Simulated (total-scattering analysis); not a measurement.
# Who sits next to whom in liquid RbBr?

The sample is liquid RbBr at 1600 K, 300 atoms in a periodic box. The method: classical molecular dynamics, Lennard-Jones and Coulomb ion parameters for SPC/E (Joung and Cheatham, J. Phys. Chem. B 112, 9020 (2008)), full charges. The density is 1.88 g/cm³. All curves are averages over 8.4 ps. How it was made: 300 atoms placed at random at 2.89 g/cm³, melted at 1800 K for 8 ps, cooled at 200 K/ps. Whether it lies above its melting point isn't tested.

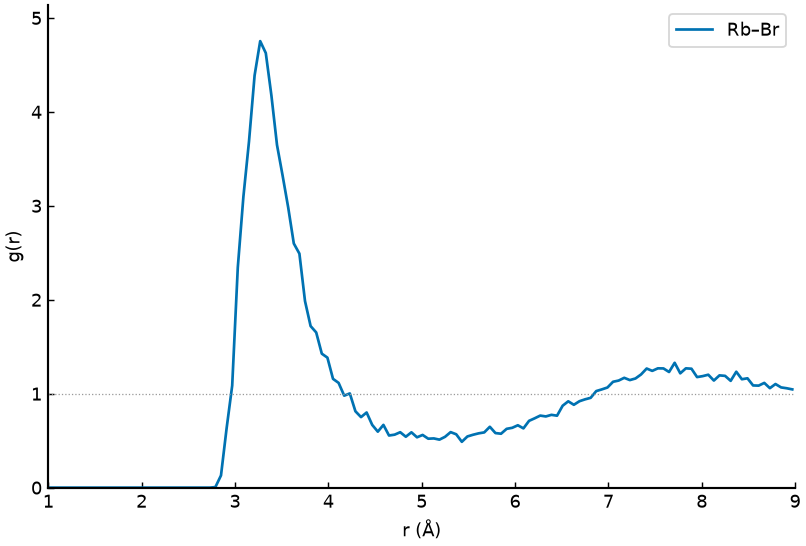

The Rb–Br curve has its first peak at 3.29 Å and its first minimum at 5.16 Å. Counting up to there gives 4.59 Br atoms around each Rb. g(r) doesn't fall to zero there (it stays at 0.52), so the count depends somewhat on where the shell is taken to end. At larger r the curves settle towards 1, since the order is only local. Rb–Rb and Br–Br are left out.

Unless a measurement is named, the values are calculated.

Run time: 10 s on 1 thread of Arm Neoverse V2, shared host (LAMMPS, dynamics of 13127 steps in all, RbBr, 300 atoms).
